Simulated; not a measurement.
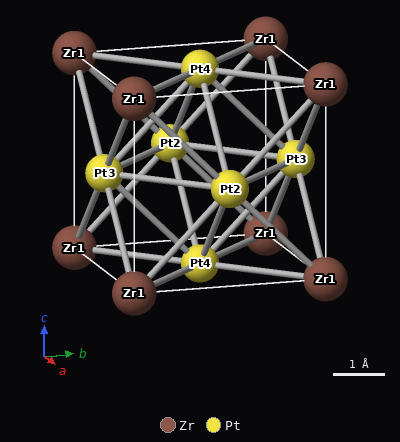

*The starting structure (ball-and-stick view of the cell of the calculation, seen slightly off an axis; atoms are numbered from 1 in the order of the input). An atom can appear more than once, as a periodic image.*

Near neighbours in the periodic cell (some may lie outside the picture): Zr has 12 Pt at 2.80 Å; Pt has 8 Pt at 2.80 Å and 4 Zr at 2.80 Å.

**Geometry relaxation, with input and output: ZrPt3 (part 1 of 2)**

- system: ZrPt3 (4 atoms in the cell)
- method: DFT LDA, scalar-relativistic, plane waves, PAW, no spin polarisation

The structure derives from an entry of the Crystallography Open Database. It belongs to a series of runs on one base structure; here: relaxed at 6 GPa. Figures and captions count atoms from 1; the log counts them from 0 in places.

### The program's output
```
band count auto-derived: 41 (N_el = 66.0; filled up to band 33; 40 by the electrons, moments and atoms)
Engine: dft, aarch64-unknown-linux-gnu
Pseudopotentials: kind: paw
Pseudopotential: Zr, paw, valence charge 12, recommended cutoff 420 eV (normal), Zr.paw
Pseudopotential: Pt, paw, valence charge 18, recommended cutoff 420 eV (normal), Pt.paw
Functional definition: SPW92
  exchange = slater_x
  correlation = pw_c
Crystal: 4 atoms, lattice volume = 62.187 Å³
Basis set: ecut = 420 eV, 1213 PW (Γ)
Bands: 41, of which v1, the nominal top of the filled ones, is band 33 counted from 1 (32 counted from 0)
Symmetry: 48 space group operations
Space group: Pm-3m (ITA 221), of the structure as read, at distance tolerance 4.0e-5 Å
k-points: 56 of 1000
Non-local potential: Zr, projectors of the file, l = 0: 3, l = 1: 2, l = 2: 2, l = 3: 2
Non-local potential: Pt, projectors of the file, l = 0: 3, l = 1: 2, l = 2: 2, l = 3: 1
PAW form: soft (Blöchl's): semilocal exchange-correlation on the pseudo side does not see the compensation charge
PAW frozen core: Zr, regenerated for the run's functional, and the local potential with it (the file was generated under x = pbe(κ = 0.804, μ = 0.2195149727645171), c = pbe(β = 0.06672455060314922))
PAW frozen core: Pt, regenerated for the run's functional, and the local potential with it (the file was generated under x = pbe(κ = 0.804, μ = 0.2195149727645171), c = pbe(β = 0.06672455060314922))
PAW one-centre angular grid: Zr, 590 points (default); XC on 64 Gauss nodes
PAW one-centre angular grid: Pt, 590 points (default); XC on 64 Gauss nodes
Initial density: superposition of atomic densities (neutral atoms: chi_scale 0, normalization atom), corrected by the library's trained network
Initial wavefunctions: pseudopotential atomic-orbital guess
Functional: x = slater, c = lda
SCF iter   1: F=—  HF=-40816.759068 eV  |F-HF|=—  |Δ(HF+E_count)|=         —  Δρ=7.47e-3  dr2=1.86e-2  ethr=1.77e-3  ⟨swp⟩=5.3  Hψ=7806  notcnv=0
preconditioner: auto → Resta (q_TF=auto, 2.755 Å⁻¹)  ε∞=8.2  [insulator: Δε(μ)=0.364 eV  Ē_g=11.114 eV  σ=0.150 eV  W_gap=0.51  n_scr=26 (ndim 8)  ℏωp=29.8 eV  f_vac=0.000  D(μ)=0.42/eV (n_scr^D=0)  ε∞_Penn≈8.2]
SCF iter   2: F=—  HF=-40816.758696 eV  |F-HF|=—  |Δ(HF+E_count)|=   3.73e-4  Δρ=4.09e-3  dr2=6.19e-3  ethr=2.82e-5  ⟨swp⟩=1.9  Hψ=3157  notcnv=0
preconditioner: auto → Kerker (q_TF=auto, 2.755 Å⁻¹)  [metal: Δε(μ)=0.352 eV  Ē_g=11.107 eV  σ=0.150 eV  W_gap=0.49  n_scr=26 (ndim 8)  ℏωp=29.8 eV  f_vac=0.000  D(μ)=0.44/eV (n_scr^D=0)]
SCF iter   3: F=—  HF=-40816.757303 eV  |F-HF|=—  |Δ(HF+E_count)|=   1.39e-3  Δρ=3.10e-4  dr2=4.12e-5  ethr=9.37e-6  ⟨swp⟩=1.6  Hψ=2391  notcnv=0
SCF iter   4: F=—  HF=-40816.757294 eV  |F-HF|=—  |Δ(HF+E_count)|=   8.91e-6  Δρ=6.57e-5  dr2=2.93e-6  ethr=6.24e-8  ⟨swp⟩=2.0  Hψ=3308  notcnv=0
iter 5 did not close the SCF: its close was put off for the readings that it lacked (scf_convergence_deferred on its scf_iter line)
SCF iter   5: F=-40816.757293 eV  HF=-40816.757293 eV  |F-HF|=1.22e-8  |Δ(HF+E_count)|=   5.17e-7  Δρ=1.48e-5  dr2=7.74e-8  ethr=4.44e-9  ⟨swp⟩=1.5  Hψ=2474  notcnv=0
SCF iter   6: F=-40816.757293 eV  HF=-40816.757293 eV  |F-HF|=2.29e-9  |Δ(HF+E_count)|=   9.58e-9  Δρ=3.83e-6  dr2=7.09e-9  ethr=1.17e-10  ⟨swp⟩=5.5  Hψ=13559  notcnv=0
SCF 1 converged in 6 iterations: F = -40816.757293 eV  dr2 = 7.09e-9
  greatest PAW one-centre occupation: 1.000 electrons in one spin orbital (limit 2), on the Pt atom at site 3 (counted from 0), in its partial waves of l = 0
relax step   1: F+E_penalty+E_count = -40816.75729331 eV  Δ(F+E_penalty+E_count) = +0.000e0 eV  max|allowed force component| = 4.635e-29 eV/Å  Δτ_max = 0.0000 Å  P = +2.002 GPa  Ω = 62.187 Å³  (6 SCF iters, dr2 threshold 1.00e-7 eV, accepted)
Crystal: 4 atoms, lattice volume = 59.178 Å³
Basis set: ecut = 420 eV, 1189 PW (Γ)
Initial density: handed on by an earlier stage of this run
Initial wavefunctions: those handed on with the density
iter 1 solved again at ethr=2.31e-4 eV; its pass at ethr=3.10e-3 eV (dr2=1.52e-1 eV) is discarded
SCF iter   1: F=—  HF=-40816.611485 eV  |F-HF|=—  |Δ(HF+E_count)|=         —  Δρ=1.07e-2  dr2=1.53e-1  ethr=2.31e-4  ⟨swp⟩=1.0  Hψ=9693  notcnv=0
preconditioner: auto → Kerker (q_TF=auto, 2.778 Å⁻¹)  [metal: Δε(μ)=0.211 eV  Ē_g=11.443 eV  σ=0.150 eV  W_gap=0.33  n_scr=18 (ndim 8)  ℏωp=30.5 eV  f_vac=0.000  D(μ)=0.55/eV (n_scr^D=0)]
SCF iter   2: F=—  HF=-40816.594198 eV  |F-HF|=—  |Δ(HF+E_count)|=   1.73e-2  Δρ=6.17e-3  dr2=5.61e-2  ethr=2.31e-4  ⟨swp⟩=1.0  Hψ=2296  notcnv=0
SCF iter   3: F=—  HF=-40816.583686 eV  |F-HF|=—  |Δ(HF+E_count)|=   1.05e-2  Δρ=1.06e-3  dr2=1.54e-3  ethr=8.50e-5  ⟨swp⟩=1.3  Hψ=2331  notcnv=0
SCF iter   4: F=—  HF=-40816.583254 eV  |F-HF|=—  |Δ(HF+E_count)|=   4.32e-4  Δρ=2.38e-4  dr2=3.10e-5  ethr=2.34e-6  ⟨swp⟩=2.3  Hψ=3166  notcnv=0
SCF iter   5: F=—  HF=-40816.583247 eV  |F-HF|=—  |Δ(HF+E_count)|=   7.67e-6  Δρ=3.29e-5  dr2=7.58e-7  ethr=4.70e-8  ⟨swp⟩=2.1  Hψ=3140  notcnv=0
SCF iter   6: F=-40816.583247 eV  HF=-40816.583247 eV  |F-HF|=5.32e-8  |Δ(HF+E_count)|=   1.26e-7  Δρ=1.10e-5  dr2=9.29e-8  ethr=6.06e-10  ⟨swp⟩=9.1  Hψ=14894  notcnv=0
SCF 2 converged in 6 iterations: F = -40816.583247 eV  dr2 = 9.29e-8
  greatest PAW one-centre occupation: 1.000 electrons in one spin orbital (limit 2), on the Pt atom at site 1 (counted from 0), in its partial waves of l = 0
relax step   2: F+E_penalty+E_count = -40816.58324652 eV  Δ(F+E_penalty+E_count) = +1.740e-1 eV  max|allowed force component| = 1.124e-29 eV/Å  Δτ_max = 0.0000 Å  P = +17.369 GPa  Ω = 59.178 Å³  energy of the carried Pulay correction = +1.039e-3 eV  (6 SCF iters, dr2 threshold 4.00e-7 eV, rejected (line search))
Crystal: 4 atoms, lattice volume = 61.375 Å³
iter 1 solved again at ethr=1.24e-4 eV; its pass at ethr=3.10e-3 eV (dr2=8.15e-2 eV) is discarded
SCF iter   1: F=—  HF=-40816.754215 eV  |F-HF|=—  |Δ(HF+E_count)|=         —  Δρ=7.69e-3  dr2=8.39e-2  ethr=1.24e-4  ⟨swp⟩=1.0  Hψ=9674  notcnv=0
preconditioner: auto → Resta (q_TF=auto, 2.762 Å⁻¹)  ε∞=8.1  [insulator: Δε(μ)=0.365 eV  Ē_g=11.245 eV  σ=0.150 eV  W_gap=0.52  n_scr=26 (ndim 8)  ℏωp=30.0 eV  f_vac=0.000  D(μ)=0.40/eV (n_scr^D=0)  ε∞_Penn≈8.1]
SCF iter   2: F=—  HF=-40816.743235 eV  |F-HF|=—  |Δ(HF+E_count)|=   1.10e-2  Δρ=4.10e-3  dr2=2.56e-2  ethr=1.24e-4  ⟨swp⟩=1.0  Hψ=2296  notcnv=0
preconditioner: auto → Kerker (q_TF=auto, 2.762 Å⁻¹)  [metal: Δε(μ)=0.353 eV  Ē_g=11.226 eV  σ=0.150 eV  W_gap=0.49  n_scr=26 (ndim 8)  ℏωp=30.0 eV  f_vac=0.000  D(μ)=0.42/eV (n_scr^D=0)]
SCF iter   3: F=—  HF=-40816.738216 eV  |F-HF|=—  |Δ(HF+E_count)|=   5.02e-3  Δρ=6.09e-4  dr2=3.84e-4  ethr=3.88e-5  ⟨swp⟩=1.5  Hψ=2365  notcnv=0
SCF iter   4: F=—  HF=-40816.738105 eV  |F-HF|=—  |Δ(HF+E_count)|=   1.12e-4  Δρ=1.37e-4  dr2=1.37e-5  ethr=5.82e-7  ⟨swp⟩=2.1  Hψ=3222  notcnv=0
SCF iter   5: F=—  HF=-40816.738104 eV  |F-HF|=—  |Δ(HF+E_count)|=   1.06e-6  Δρ=2.08e-5  dr2=2.39e-7  ethr=2.08e-8  ⟨swp⟩=2.0  Hψ=2879  notcnv=0
SCF iter   6: F=—  HF=-40816.738101 eV  |F-HF|=—  |Δ(HF+E_count)|=   2.95e-6  Δρ=4.42e-6  dr2=1.14e-8  ethr=3.62e-10  ⟨swp⟩=2.4  Hψ=3419  notcnv=0
SCF iter   7: F=—  HF=-40816.738101 eV  |F-HF|=—  |Δ(HF+E_count)|=   1.64e-9  Δρ=8.60e-7  dr2=5.73e-10  ethr=1.73e-11  ⟨swp⟩=2.0  Hψ=3165  notcnv=0
SCF iter   8: F=—  HF=-40816.738101 eV  |F-HF|=—  |Δ(HF+E_count)|=  1.38e-10  Δρ=1.83e-7  dr2=2.57e-11  ethr=1.00e-12  ⟨swp⟩=2.0  Hψ=3186  notcnv=0
SCF iter   9: F=-40816.738101 eV  HF=-40816.738101 eV  |F-HF|=2.18e-11  |Δ(HF+E_count)|=  1.46e-11  Δρ=3.57e-8  dr2=5.37e-13  ethr=1.00e-12  ⟨swp⟩=5.0  Hψ=9040  notcnv=0
SCF 3 converged in 9 iterations: F = -40816.738101 eV  dr2 = 5.37e-13
relax step   3: F+E_penalty+E_count = -40816.73810066 eV  Δ(F+E_penalty+E_count) = +1.919e-2 eV  max|allowed force component| = 9.782e-29 eV/Å  Δτ_max = 0.0000 Å  P = +5.730 GPa  Ω = 61.375 Å³  energy of the carried Pulay correction = +2.754e-4 eV  (9 SCF iters, accepted)
Crystal: 4 atoms, lattice volume = 61.319 Å³
iter 1 solved again at ethr=7.68e-8 eV; its pass at ethr=3.10e-3 eV (dr2=5.07e-5 eV) is discarded
SCF iter   1: F=—  HF=-40816.736067 eV  |F-HF|=—  |Δ(HF+E_count)|=         —  Δρ=1.96e-4  dr2=5.43e-5  ethr=7.68e-8  ⟨swp⟩=2.2  Hψ=8034  notcnv=0
preconditioner: auto → Kerker (q_TF=auto, 2.762 Å⁻¹)  [metal: Δε(μ)=0.321 eV  Ē_g=11.206 eV  σ=0.150 eV  W_gap=0.44  n_scr=26 (ndim 8)  ℏωp=30.0 eV  f_vac=0.000  D(μ)=0.45/eV (n_scr^D=0)]
SCF iter   2: F=—  HF=-40816.736058 eV  |F-HF|=—  |Δ(HF+E_count)|=   9.14e-6  Δρ=6.08e-5  dr2=4.17e-6  ethr=7.68e-8  ⟨swp⟩=1.3  Hψ=2312  notcnv=0
SCF iter   3: F=—  HF=-40816.736057 eV  |F-HF|=—  |Δ(HF+E_count)|=   7.63e-7  Δρ=2.80e-5  dr2=6.87e-7  ethr=6.32e-9  ⟨swp⟩=1.1  Hψ=2304  notcnv=0
SCF iter   4: F=-40816.736057 eV  HF=-40816.736057 eV  |F-HF|=1.71e-8  |Δ(HF+E_count)|=   1.88e-7  Δρ=4.99e-6  dr2=2.61e-8  ethr=2.77e-10  ⟨swp⟩=7.9  Hψ=13612  notcnv=0
SCF 4 converged in 4 iterations: F = -40816.736057 eV  dr2 = 2.61e-8
relax step   4: F+E_penalty+E_count = -40816.73605712 eV  Δ(F+E_penalty+E_count) = +2.044e-3 eV  max|allowed force component| = 8.940e-30 eV/Å  Δτ_max = 0.0000 Å  P = +5.999 GPa  Ω = 61.319 Å³  energy of the carried Pulay correction = +2.946e-4 eV  (4 SCF iters, dr2 threshold 1.83e-7 eV, accepted)
Initial wavefunctions: pseudopotential atomic-orbital guess (no wavefunctions were taken with the density)
iter 1 solved again at ethr=3.01e-8 eV; its pass at ethr=3.10e-3 eV (dr2=1.99e-5 eV) is discarded
SCF iter   1: F=—  HF=-40816.735760 eV  |F-HF|=—  |Δ(HF+E_count)|=         —  Δρ=2.33e-5  dr2=6.75e-8  ethr=3.01e-8  ⟨swp⟩=3.3  Hψ=13965  notcnv=0
preconditioner: auto → Kerker (q_TF=auto, 2.762 Å⁻¹)  [metal: Δε(μ)=0.322 eV  Ē_g=11.207 eV  σ=0.150 eV  W_gap=0.44  n_scr=26 (ndim 8)  ℏωp=30.0 eV  f_vac=0.000  D(μ)=0.45/eV (n_scr^D=0)]
SCF iter   2: F=—  HF=-40816.735764 eV  |F-HF|=—  |Δ(HF+E_count)|=   3.89e-6  Δρ=1.23e-5  dr2=2.62e-8  ethr=1.02e-10  ⟨swp⟩=2.1  Hψ=3700  notcnv=0
SCF iter   3: F=—  HF=-40816.735764 eV  |F-HF|=—  |Δ(HF+E_count)|=   1.42e-9  Δρ=1.52e-6  dr2=2.02e-9  ethr=3.97e-11  ⟨swp⟩=2.1  Hψ=3645  notcnv=0
SCF iter   4: F=—  HF=-40816.735764 eV  |F-HF|=—  |Δ(HF+E_count)|=  5.82e-10  Δρ=7.00e-7  dr2=4.29e-10  ethr=3.06e-12  ⟨swp⟩=2.0  Hψ=3093  notcnv=0
SCF iter   5: F=-40816.735764 eV  HF=-40816.735764 eV  |F-HF|=1.46e-11  |Δ(HF+E_count)|=  1.82e-10  Δρ=9.74e-8  dr2=3.85e-12  ethr=1.00e-12  ⟨swp⟩=4.3  Hψ=11149  notcnv=0
SCF 5 converged in 5 iterations: F = -40816.735764 eV  dr2 = 3.85e-12
relax step   5: F+E_penalty+E_count = -40816.73576362 eV  Δ(F+E_penalty+E_count) = +2.935e-4 eV  max|allowed force component| = 7.494e-30 eV/Å  Δτ_max = 0.0000 Å  P = +6.000 GPa  Ω = 61.319 Å³  stress off target by 2.88e-5 GPa  SCF on the basis re-selected at this cell (its energy is not comparable with the rows above)  (5 SCF iters)
```

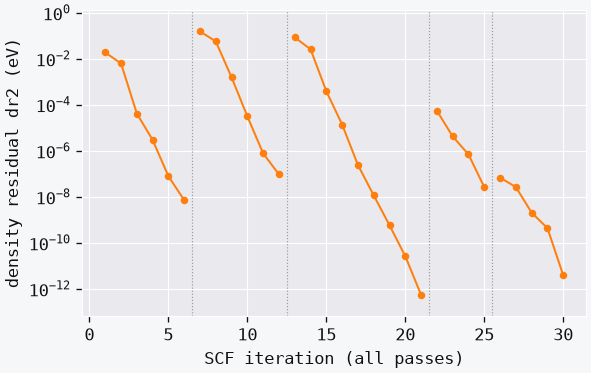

*Convergence of the self-consistent field: density residual dr2 against the SCF iteration. The dotted lines part the SCF passes of the relaxation: geometry steps, rejected trials and re-solves on a re-selected basis.*

The 5 passes take 4 to 9 iterations each, 30 in all.

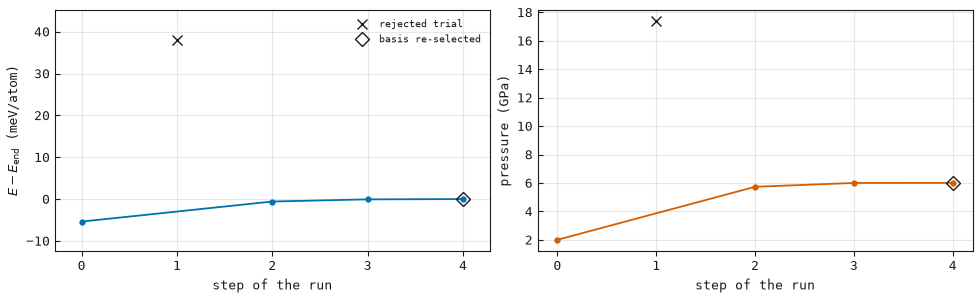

*Progress of the relaxation, step by step (the first geometry is step 0 here and step 1 in the log).*

No atom moves by more than 0.005 Å relative to the cell. Over 3 geometry steps the energy rises by 5.3 meV per atom. With the target pressure of 6 GPa, the enthalpy E + pV changes by −2.8 meV per atom. All forces vanish by symmetry, so only the cell relaxes. Pressure: 2.00 GPa at the start and 6.00 GPa at the end. The line search rejected the trial step at point 1 (counted from 0) and went back. A last SCF at the same geometry on a re-selected plane-wave basis shifts the energy by +0.1 meV per atom.

Cost: the LDA cell relaxation behind this (4 atoms in its input) took 34 s (wall time) on one thread of Arm Neoverse V2, with a peak memory of 0.4 GiB. The command was `dft run input.yaml --threads 1 --pin off --max-ram 3072MiB --backend cpu --events-out ev --progress --plain --runs-dir out`. The host was shared, and the program was a development build.
